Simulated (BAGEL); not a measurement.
**C6H5F (SMILES Fc1ccccc1) at HF/6-31G(d) (density fitting with cc-pvqz-jkfit, spherical functions)**

Aim: the vertical ionisation energy of C6H5F at HF/6-31G* (density fitting with cc-pvqz-jkfit, spherical functions), from 2 runs. 

The results are computed with BAGEL 1.2.2.

2 further runs of the same task are left out: 2 set aside as unsound or not needed.

**The experiment to reproduce.**

From NIST CCCBDB, for the gas: dipole moment 1.6 D.

The results are compared with them further down.

## (1) The molecule

The species is C6H5F (12 atoms), meant as a singlet with charge 0. As SMILES, `Fc1ccccc1`. Geometry: relaxed at PBE0-D4/def2-TZVP.

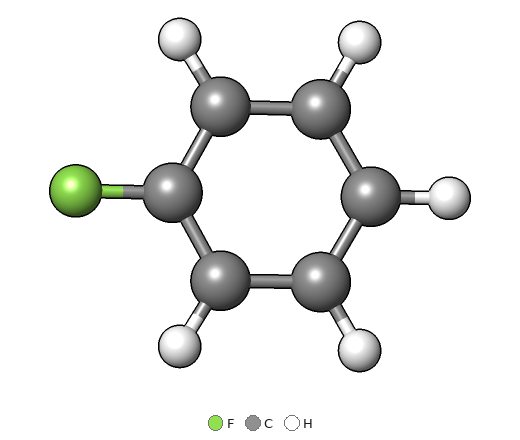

The structure, seen from a chosen angle (fluorine green, carbon grey, hydrogen white).

## (2) A single-point energy at HF/6-31G(d) (density fitting with cc-pvqz-jkfit, spherical functions)

The input, job.json:

```json
{ "bagel": [

{
  "title": "molecule",
  "basis": "6-31gs.json",
  "df_basis": "cc-pvqz-jkfit",
  "angstrom": "true",
  "geometry": [
    { "atom": "F", "xyz": [    0.373400,   -2.651880,   -0.049000 ] },
    { "atom": "C", "xyz": [    0.186660,   -1.325620,   -0.024490 ] },
    { "atom": "C", "xyz": [   -0.745470,   -0.799820,    0.848530 ] },
    { "atom": "C", "xyz": [   -0.932320,    0.574350,    0.867240 ] },
    { "atom": "C", "xyz": [   -0.196600,    1.396240,    0.025800 ] },
    { "atom": "C", "xyz": [    0.733120,    0.840420,   -0.841100 ] },
    { "atom": "C", "xyz": [    0.932970,   -0.531670,   -0.873120 ] },
    { "atom": "H", "xyz": [   -1.307140,   -1.462390,    1.495210 ] },
    { "atom": "H", "xyz": [   -1.659890,    1.003340,    1.546360 ] },
    { "atom": "H", "xyz": [   -0.347620,    2.468730,    0.045610 ] },
    { "atom": "H", "xyz": [    1.310500,    1.477900,   -1.500520 ] },
    { "atom": "H", "xyz": [    1.652380,   -0.989580,   -1.540520 ] }
  ]
},
{
  "title": "hf"
},
{
  "title": "print",
  "file": "orbitals.molden",
  "orbitals": "true"
}

]}
```

The basis set 6-31G* is read from a file made from the Basis Set Exchange's data (not shown).

The run is started by

```
$ BAGEL_NUM_THREADS=1 BAGEL job.json > job.out
```

Output:

```text
* using 1 threads per process

  ===============================================================
  ===============================================================

  *** Geometry ***

  { "atom" : "F", "xyz" : [      0.705624,     -5.011327,     -0.092597 ] },
  { "atom" : "C", "xyz" : [      0.352736,     -2.505059,     -0.046279 ] },
  { "atom" : "C", "xyz" : [     -1.408734,     -1.511441,      1.603489 ] },
  { "atom" : "C", "xyz" : [     -1.761829,      1.085364,      1.638846 ] },
  { "atom" : "C", "xyz" : [     -0.371520,      2.638511,      0.048755 ] },
  { "atom" : "C", "xyz" : [      1.385396,      1.588164,     -1.589449 ] },
  { "atom" : "C", "xyz" : [      1.763058,     -1.004711,     -1.649958 ] },
  { "atom" : "H", "xyz" : [     -2.470137,     -2.763517,      2.825537 ] },
  { "atom" : "H", "xyz" : [     -3.136737,      1.896038,      2.922197 ] },
  { "atom" : "H", "xyz" : [     -0.656907,      4.665224,      0.086190 ] },
  { "atom" : "H", "xyz" : [      2.476486,      2.792826,     -2.835572 ] },
  { "atom" : "H", "xyz" : [      3.122546,     -1.870035,     -2.911161 ] },

  Number of auxiliary basis functions:      997

  Since a DF basis is specified, we compute 2- and 3-index integrals:
    o Being stored without compression. Storage requirement is 0.093 GB

  Number of basis functions:      108
  Number of electrons      :       50

    * METHOD: MOLECULE                             1.43

  *** RHF ***

  === Nuclear Repulsion ===
   270.6516184304

      * DIIS with orbital gradients will be used.

  === RHF iteration (6-31gs.json) ===
      0       -329.37762895          0.01365954           0.30
      1       -329.52249272          0.00632009           0.29
      2       -329.54986066          0.00178128           0.30
      3       -329.55258944          0.00050536           0.30
      4       -329.55276686          0.00006838           0.30
      5       -329.55277502          0.00003510           0.30
      6       -329.55277613          0.00001373           0.30
      7       -329.55277651          0.00000309           0.30
      8       -329.55277653          0.00000117           0.29
      9       -329.55277653          0.00000069           0.29
     10       -329.55277653          0.00000035           0.29
     11       -329.55277653          0.00000017           0.30
     12       -329.55277653          0.00000005           0.31
     13       -329.55277653          0.00000002           0.31
     14       -329.55277653          0.00000001           0.30
    * SCF iteration converged.

    * Permanent dipole moment:
           (    0.094621,    -0.671927,    -0.012402) a.u.

    * METHOD: HF                                   5.04

    * METHOD: PRINT                                0.03

  ===============================================================
```

Run time: 6.9 s. Hardware: 1 thread of Arm Neoverse V1, shared host; peak memory 0.3 GiB.

## (3) The doublet cation

The input, hf.json:

```json
{ "bagel": [

{
  "title": "molecule",
  "basis": "6-31gs.json",
  "df_basis": "cc-pvqz-jkfit",
  "angstrom": "true",
  "geometry": [
    { "atom": "F", "xyz": [    0.373400,   -2.651880,   -0.049000 ] },
    { "atom": "C", "xyz": [    0.186660,   -1.325620,   -0.024490 ] },
    { "atom": "C", "xyz": [   -0.745470,   -0.799820,    0.848530 ] },
    { "atom": "C", "xyz": [   -0.932320,    0.574350,    0.867240 ] },
    { "atom": "C", "xyz": [   -0.196600,    1.396240,    0.025800 ] },
    { "atom": "C", "xyz": [    0.733120,    0.840420,   -0.841100 ] },
    { "atom": "C", "xyz": [    0.932970,   -0.531670,   -0.873120 ] },
    { "atom": "H", "xyz": [   -1.307140,   -1.462390,    1.495210 ] },
    { "atom": "H", "xyz": [   -1.659890,    1.003340,    1.546360 ] },
    { "atom": "H", "xyz": [   -0.347620,    2.468730,    0.045610 ] },
    { "atom": "H", "xyz": [    1.310500,    1.477900,   -1.500520 ] },
    { "atom": "H", "xyz": [    1.652380,   -0.989580,   -1.540520 ] }
  ]
},
{ "title": "uhf", "charge": 1, "nopen": 1 },
{ "title": "print", "file": "orbitals.molden", "orbitals": "true" }

]}
```

The basis set 6-31G* is read from a file made from the Basis Set Exchange's data (not shown).

The run is started by

```
$ BAGEL_NUM_THREADS=1 BAGEL hf.json > hf.out
```

Output:

```text
* using 1 threads per process

  ===============================================================
  ===============================================================

  *** Geometry ***

  { "atom" : "F", "xyz" : [      0.705624,     -5.011327,     -0.092597 ] },
  { "atom" : "C", "xyz" : [      0.352736,     -2.505059,     -0.046279 ] },
  { "atom" : "C", "xyz" : [     -1.408734,     -1.511441,      1.603489 ] },
  { "atom" : "C", "xyz" : [     -1.761829,      1.085364,      1.638846 ] },
  { "atom" : "C", "xyz" : [     -0.371520,      2.638511,      0.048755 ] },
  { "atom" : "C", "xyz" : [      1.385396,      1.588164,     -1.589449 ] },
  { "atom" : "C", "xyz" : [      1.763058,     -1.004711,     -1.649958 ] },
  { "atom" : "H", "xyz" : [     -2.470137,     -2.763517,      2.825537 ] },
  { "atom" : "H", "xyz" : [     -3.136737,      1.896038,      2.922197 ] },
  { "atom" : "H", "xyz" : [     -0.656907,      4.665224,      0.086190 ] },
  { "atom" : "H", "xyz" : [      2.476486,      2.792826,     -2.835572 ] },
  { "atom" : "H", "xyz" : [      3.122546,     -1.870035,     -2.911161 ] },

  Number of auxiliary basis functions:      997

  Since a DF basis is specified, we compute 2- and 3-index integrals:
    o Being stored without compression. Storage requirement is 0.093 GB

  Number of basis functions:      108
  Number of electrons      :       50

    * METHOD: MOLECULE                             1.40

  *** Open-shell HF ***

  === Nuclear Repulsion ===
   270.6516184304

      * DIIS with orbital gradients will be used.

  === UHF iteration (6-31gs.json) ===
      0       -329.07418803          0.02743534           0.60
      1       -329.21336842          0.01510287           0.59
      2       -329.23952128          0.00979233           0.60
      3       -329.25689295          0.00102041           0.59
      4       -329.25788091          0.00044189           0.60
      5       -329.25811851          0.00015937           0.59
      6       -329.25829536          0.00010143           0.58
      7       -329.25837697          0.00008328           0.59
      8       -329.25844372          0.00007734           0.58
      9       -329.25852187          0.00007171           0.57
     10       -329.25864834          0.00006559           0.57
     11       -329.25882173          0.00005720           0.57
     12       -329.25898296          0.00004763           0.56
     13       -329.25907763          0.00002796           0.57
     14       -329.25909644          0.00001370           0.56
     15       -329.25909685          0.00000753           0.57
     16       -329.25909776          0.00000610           0.57
     17       -329.25909801          0.00000195           0.57
     18       -329.25909804          0.00000080           0.57
     19       -329.25909804          0.00000030           0.56
     20       -329.25909804          0.00000017           0.57
     21       -329.25909805          0.00000008           0.59
     22       -329.25909805          0.00000004           0.62
     23       -329.25909805          0.00000002           0.60
     24       -329.25909805          0.00000001           0.58
     25       -329.25909805          0.00000001           0.58
     26       -329.25909805          0.00000001           0.58
    * SCF iteration converged.

    * S^2 (UHF) is 0.9095

    * Permanent dipole moment:
           (    0.165435,    -1.174796,    -0.021703) a.u.

    * METHOD: UHF                                 16.24

    * METHOD: PRINT                                0.03

  ===============================================================
```

Run time: 18 s. Hardware: 1 thread of Arm Neoverse V1, shared host; peak memory 0.3 GiB.

## (4) Summary of results

At HF/6-31G* (density fitting with cc-pvqz-jkfit, spherical functions):

| quantity | value |
| --- | --- |
| singlet C6H5F: total energy | -329.55278 Eh |
| singlet C6H5F: dipole moment | 1.73 D |
| singlet C6H5F: HOMO energy | -9.10 eV |
| singlet C6H5F: LUMO energy | 3.63 eV |
| singlet C6H5F: HOMO–LUMO gap | 12.73 eV |
| doublet cation: total energy | -329.25910 Eh |
| doublet cation: ⟨S²⟩ | 0.909 |
| vertical ionisation energy (to the doublet cation) | 7.991 eV |

What this shows: The vertical ionisation energy comes to 7.99 eV (184 kcal/mol). −ε(HOMO) before ionisation, 9.10 eV, is 1.11 eV above this ionisation energy. At HF/6-31G*: The measured dipole moment is 1.60 D (NIST CCCBDB); the computed value is 0.13 D (8 %) too high. ⟨S²⟩ (doublet cation) is 0.91 where a pure doublet has 0.75: the reference is spin-contaminated.
